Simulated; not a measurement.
**Band-structure calculation, with input and output: NiGe₃**

The run: band-structure calculation of NiGe₃ (4 atoms in the cell). Method and program: DFT PBE, scalar-relativistic, plane waves, PAW, no spin polarisation.

The structure was made by a generator, so it may or may not be a known phase. Figures and captions count atoms from 1; the log counts them from 0 in places.

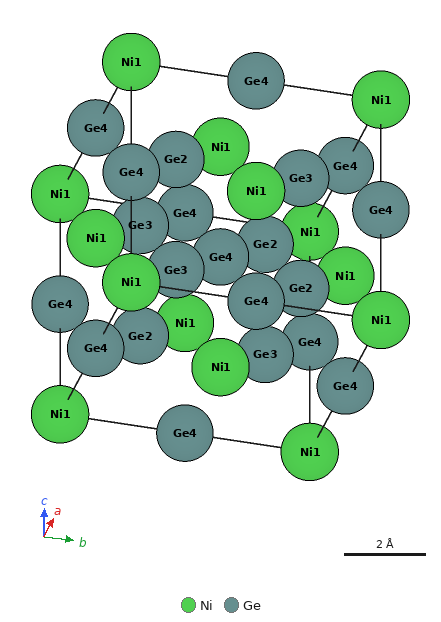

The structure as given in the input (spheres-only view of the cell 4 times as large as that of the calculation, set on its symmetry axes, seen at an oblique angle; atoms are numbered from 1 in the order of the input). An atom can appear more than once, as a periodic image.

Input file
```yaml
crystal:
  lattice:
    - [0.0, 3.2073824497, 3.2073824497]
    - [3.2073824497, 0.0, 3.2073824497]
    - [3.2073824497, 3.2073824497, 0.0]
  atoms:
    - { symbol: Ni, position: [0.0, 0.0, 0.0] }
    - { symbol: Ge, position: [0.25, 0.25, 0.25] }
    - { symbol: Ge, position: [0.75, 0.75, 0.75] }
    - { symbol: Ge, position: [0.5, 0.5, 0.5] }
basis:
  ecutwfc: 420
kpoints:
  mp_grid: { grid: [12, 12, 12] }
  band_path:
    path:
      - [[0.0, 0.0, 0.0], [0.5, 0.0, 0.5], [0.625, 0.25, 0.625]]
      - [[0.375, 0.375, 0.75], [0.0, 0.0, 0.0], [0.5, 0.5, 0.5], [0.5, 0.25, 0.75], [0.5, 0.0, 0.5]]
    npoints: 14
hamiltonian:
  xc: pbe
scf:
  occupations: { method: gaussian, width: 0.1 }
  n_extra_bands: 10
output:
  forces: true
  stress: true
  eigenvalues: true
  populations: true
  dos: { projected: true, de: 0.02, nscf_kmesh: { grid: [15, 15, 15] } }
  bader: true
  write_density: true
  write_potential: true
  elf: true
  volumetric_format: npy
```

Hardware: 1 thread of Arm Neoverse V1, 24 GiB of memory available, shared host.

Launched with:
```bash
dft run input.yaml --threads 1 --pin off --max-ram 2560MiB --backend cpu --events-out ev --progress --plain --runs-dir out
```

Log
```
scf.n_extra_bands = 10 over 30 filled bands (N_el = 60.0): the run solves 40 bands
Engine: dft, aarch64-unknown-linux-gnu
Pseudopotentials: kind: paw
Pseudopotential: Ni, paw, valence charge 18, recommended cutoff 420 eV (normal), Ni.paw
Pseudopotential: Ge, paw, valence charge 14, recommended cutoff 420 eV (normal), Ge.paw
Functional definition: PBE
  parameter kappa = 0.804
  parameter beta = 0.06672455060314922
  exchange = pbe_x(kappa = kappa, mu = beta*pi^2/3)
  correlation = pbe_c(beta = beta)
Crystal: 4 atoms, lattice volume = 65.991 Å³
Basis set: ecut = 420 eV, 1243 PW (Γ), exchange–correlation on 64×64×64 points (8 copies of the dense FFT grid, shifted against one another)
Bands: 40, of which v1, the nominal top of the filled ones, is band 30 counted from 1 (29 counted from 0)
Symmetry: 48 space group operations
Space group: Fm-3m (ITA 225), of the structure as read, at distance tolerance 4.0e-5 Å
k-points: 72 of 1728
Non-local potential: Ni, projectors of the file, l = 0: 3, l = 1: 2, l = 2: 3, l = 3: 1
Non-local potential: Ge, projectors of the file, l = 0: 2, l = 1: 2, l = 2: 3, l = 3: 1
PAW form: soft (Blöchl's): semilocal exchange-correlation on the pseudo side does not see the compensation charge
PAW one-centre angular grid: Ni, 590 points (default); XC on 64 Gauss nodes
PAW one-centre angular grid: Ge, 590 points (default); XC on 64 Gauss nodes
Initial density: superposition of atomic densities (neutral atoms: chi_scale 0, normalization atom), corrected by the library's trained network
Initial wavefunctions: pseudopotential atomic-orbital guess
Functional: x = pbe(κ = 0.804, μ = 0.2195149727645171), c = pbe(β = 0.06672455060314922)
SCF iter   1: F=—  HF=-18723.519242 eV  |F-HF|=—  |Δ(HF+E_count)|=         —  Δρ=8.84e-3  dr2=4.49e-2  ethr=1.77e-3  ⟨swp⟩=5.6  Hψ=10208  notcnv=0  defer=68
preconditioner: auto → Kerker (q_TF=auto, 2.685 Å⁻¹)  [metal: Δε(μ)=0.004 eV  Ē_g=21.288 eV  σ=0.100 eV  W_gap=0.02  n_scr=14 (ndim 8)  ℏωp=33.0 eV  f_vac=0.000  D(μ)=2.23/eV (n_scr^D=14)]
SCF iter   2: F=—  HF=-18723.517441 eV  |F-HF|=—  |Δ(HF+E_count)|=   1.80e-3  Δρ=3.47e-3  dr2=9.03e-3  ethr=7.48e-5  ⟨swp⟩=1.0  Hψ=3456  notcnv=0  defer=84
SCF iter   3: F=—  HF=-18723.516794 eV  |F-HF|=—  |Δ(HF+E_count)|=   6.48e-4  Δρ=8.17e-4  dr2=7.75e-4  ethr=1.50e-5  ⟨swp⟩=1.0  Hψ=2630  notcnv=0  defer=84
SCF iter   4: F=—  HF=-18723.516732 eV  |F-HF|=—  |Δ(HF+E_count)|=   6.11e-5  Δρ=2.34e-4  dr2=3.30e-5  ethr=1.29e-6  ⟨swp⟩=1.5  Hψ=2727  notcnv=0  defer=84
SCF iter   5: F=—  HF=-18723.516735 eV  |F-HF|=—  |Δ(HF+E_count)|=   2.95e-6  Δρ=7.01e-5  dr2=3.60e-6  ethr=5.50e-8  ⟨swp⟩=2.0  Hψ=4254  notcnv=0  defer=84
SCF iter   6: F=—  HF=-18723.516732 eV  |F-HF|=—  |Δ(HF+E_count)|=   3.46e-6  Δρ=2.60e-5  dr2=3.57e-7  ethr=6.01e-9  ⟨swp⟩=2.0  Hψ=4538  notcnv=0  defer=84
SCF iter   7: F=-18723.516732 eV  HF=-18723.516732 eV  |F-HF|=6.90e-9  |Δ(HF+E_count)|=   1.54e-7  Δρ=6.80e-6  dr2=2.29e-8  ethr=1.67e-10  ⟨swp⟩=11.8  Hψ=20208  notcnv=0
SCF 1 converged in 7 iterations: F = -18723.516732 eV  dr2 = 2.29e-8
  greatest PAW one-centre occupation: 1.001 electrons in one spin orbital (limit 2), on the Ni atom at site 0 (counted from 0), in its partial waves of l = 1
NSCF: frozen V_eff on 86 k-points
NSCF: frozen V_eff on 120 k-points
SCF converged after 7 iterations
Free energy (F): -18723.516732 eV
Harris-Foulkes:  -18723.516732 eV  (|F-HF|=6.90e-9)
Internal energy: -18723.505020 eV  (E = F + TS)
E sigma→0 (E₀):  -18723.510876 eV
Entropy (-TS):   -0.011712 eV (-2.928 meV/atom)
Fermi energy:    12.659803 eV
--- Per-component energies (eV) ---
  E_band       = -653.210983
  E_kinetic    = 615.350294
  E_local      = -10261.513151  (includes V_loc(G=0)·N_el)
  E_nonlocal   = 1890.414893
  E_hartree    = 4431.904285
  E_xc         = -310.964379
  E_vxc        = -302.039455  (∫ρ·V_xc dr)
  E_paw        = -7686.735352  (= ΣΔE_a)
  E_vpaw       = -1459.242100  (= ΣTr[D̂ρ^β])
  E_aug_tail   = 0.001439  (compensation charges beyond the density's cutoff)
  E_ewald      = -7401.963050
  E_smearing   = -0.011712  (= −TS)
  E_closure    = 0.000000  (closes the sum)
  Σ components = -18723.516732   (vs F -18723.516732, Δ=0.00e0)
--- Forces (eV/Å), atoms counted from 1 ---
  atom   1  Ni    -0.00000000     0.00000000     0.00000000
  atom   2  Ge    -0.00000000     0.00000000    -0.00000000
  atom   3  Ge     0.00000000    -0.00000000    -0.00000000
  atom   4  Ge     0.00000000     0.00000000     0.00000000
  max |Σ_I F_I| component: 3.70e-17 eV/Å
--- Stress (GPa, compression-positive) ---
        0.004015       0.000000       0.000000
        0.000000       0.004015       0.000000
        0.000000      -0.000000       0.004015
  P = ⅓ Tr σ = 0.0040 GPa (0.040 kbar)
--- Band table (eV; the first three rows and the last of 72) ---
  k-point 0: bands = ["-90.1023", "-50.5236", "-50.5236", "-50.5236", "-12.2112", "-12.2112", "-12.2112", "-12.1953", "-12.1953", "-12.0414", "-12.0414", "-12.0414", "-12.0313", "-12.0313", "-11.9860", "-11.9860", "-11.9860", "-11.9764", "-11.9764", "-0.5239", "7.5028", "9.3532", "9.4963", "9.4963", "9.4963", "11.0898", "11.0898", "11.3963", "11.3963", "11.3963", "13.2775", "13.2775", "13.2775", "14.6468", "14.6468", "14.6468", "17.3423", "18.8129", "18.8129", "26.0051"]
  k-point 1: bands = ["-90.1023", "-50.5236", "-50.5236", "-50.5236", "-12.2119", "-12.2119", "-12.2114", "-12.1944", "-12.1944", "-12.0407", "-12.0407", "-12.0392", "-12.0306", "-12.0306", "-11.9882", "-11.9867", "-11.9867", "-11.9772", "-11.9772", "-0.4508", "7.1733", "8.8582", "9.4659", "9.4659", "9.7604", "10.8808", "10.8808", "11.6451", "11.6451", "11.8287", "13.2267", "13.2337", "13.2337", "14.6248", "14.6248", "14.7359", "17.8654", "19.1441", "19.1441", "25.1992"]
  k-point 2: bands = ["-90.1023", "-50.5236", "-50.5236", "-50.5236", "-12.2138", "-12.2138", "-12.2114", "-12.1918", "-12.1918", "-12.0384", "-12.0384", "-12.0332", "-12.0287", "-12.0287", "-11.9943", "-11.9888", "-11.9888", "-11.9793", "-11.9793", "-0.2322", "6.3497", "8.1704", "9.3732", "9.3732", "10.4051", "10.6868", "10.6868", "11.7801", "11.9387", "11.9387", "13.0133", "13.0133", "13.5787", "14.7938", "14.7938", "15.3485", "19.0906", "20.0107", "20.0107", "23.6052"]
  k-point 71: bands = ["-90.1023", "-50.5236", "-50.5236", "-50.5236", "-12.2241", "-12.2147", "-12.2147", "-12.1815", "-12.1755", "-12.0342", "-12.0342", "-12.0335", "-12.0255", "-12.0129", "-12.0003", "-12.0003", "-11.9932", "-11.9932", "-11.9761", "3.1644", "3.5243", "3.5243", "6.5375", "10.2843", "10.2843", "11.0555", "11.1007", "11.4500", "12.4230", "12.4977", "12.4977", "14.0227", "16.8949", "17.8497", "18.3324", "18.3324", "21.2816", "21.3137", "21.4683", "21.4683"]
--- Löwdin populations: 4 sites ---
  site symbol       q [e]
     0     Ni     17.4843
     1     Ge     14.1179
     2     Ge     14.1179
     3     Ge     14.0203
  spilling = 0.004328 (of n_electrons = 60.000000)
--- Bader charges: 4 sites ---
  site symbol  charge [e]  shift [e]
     0     Ni     -0.0939     0.0002
     1     Ge      0.0182     0.0001
     2     Ge      0.0182     0.0001
     3     Ge      0.0575     0.0000
  estimated error of the sums over rays = 5.0e-4 e
```

File populations.tsv
```
# site	symbol	l	j	q
# orbitals = lowdin
# n_electrons = 60.000000
# spilling = 0.004328
0	Ni	0_3S	-	1.994696
0	Ni	0_4S	-	0.551526
0	Ni	1_3P	-	5.996053
0	Ni	2_3D	-	8.942032
1	Ge	0_4S	-	1.677837
1	Ge	1_4P	-	2.441848
1	Ge	2_3D	-	9.998190
2	Ge	0_4S	-	1.677837
2	Ge	1_4P	-	2.441848
2	Ge	2_3D	-	9.998190
3	Ge	0_4S	-	1.650505
3	Ge	1_4P	-	2.372099
3	Ge	2_3D	-	9.997681
```

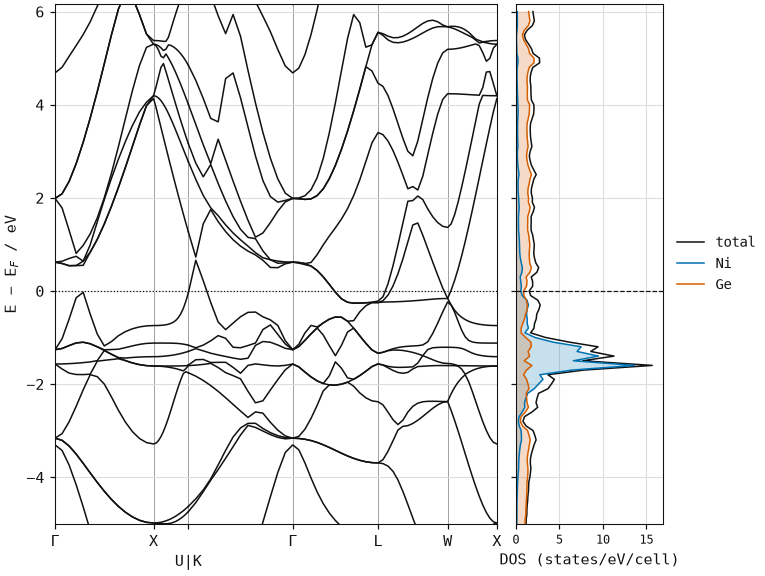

Band structure along Γ–X–U|K–Γ–L–W–X and density of states (projected on Löwdin-orthogonalised atomic shells), with energies from the Fermi level. Bands cross the Fermi level: a metal at this level of theory.

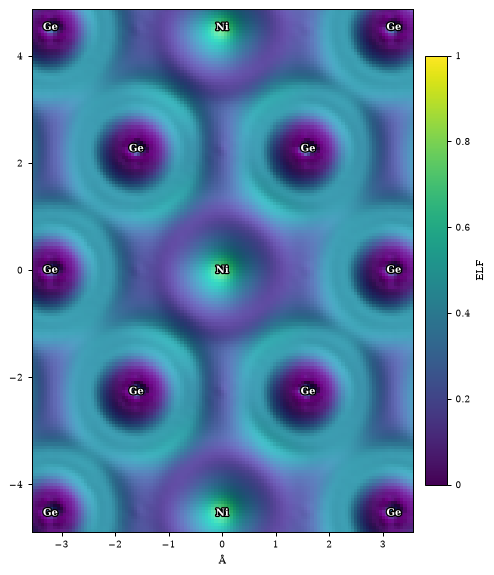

Electron localisation function on the (011) plane of the conventional cell. The section cuts through Ni and Ge sites. Ni–Ge (2.78 Å): the ELF is about 0.35 at the midpoint, which marks nearly free electrons, as in a simple metal. The strong features right at Ni lie inside the PAW spheres (semicore, d or f shells) and say nothing about bonding. In a PAW calculation such maps are meaningful between the atoms, not at the nuclei.

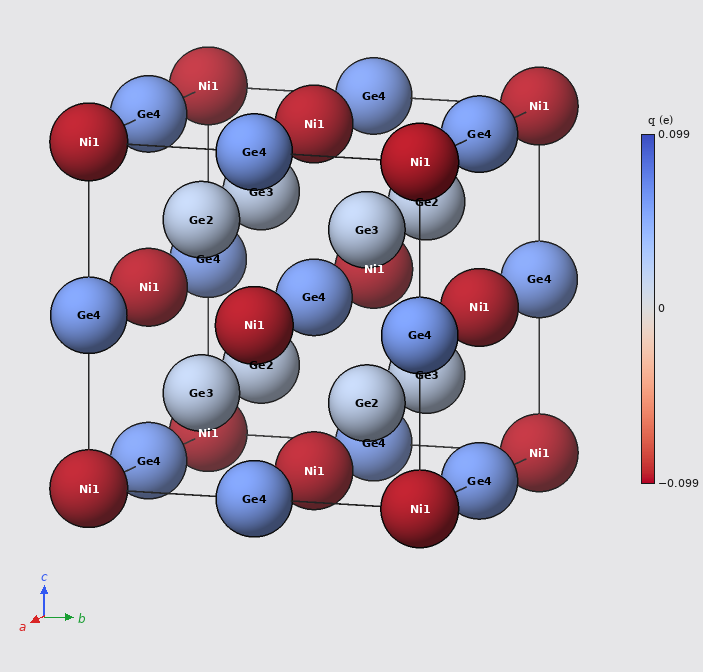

Bader charges, as the colour of each atom (spheres-only view of the cell 4 times as large as that of the calculation, set on its symmetry axes, seen slightly off an axis; atoms are numbered from 1 in the order of the input). By element: Ni −0.09 and Ge +0.02 to +0.06 e.

Results in brief

```tsv
quantity	value
outcome	converged
space group (tolerance 0.01 Å)	Fm-3m (225)
electrons treated	60
free energy	−18723.5167 eV
Fermi energy	12.660 eV
gap on the k-point mesh	none (metallic)
pressure	0.00 GPa
largest force (length of the vector)	under 0.001 eV/Å
wall time	52 s
peak memory	0.47 GiB
```

The run has no spin polarisation, so a magnetic state may lie lower.
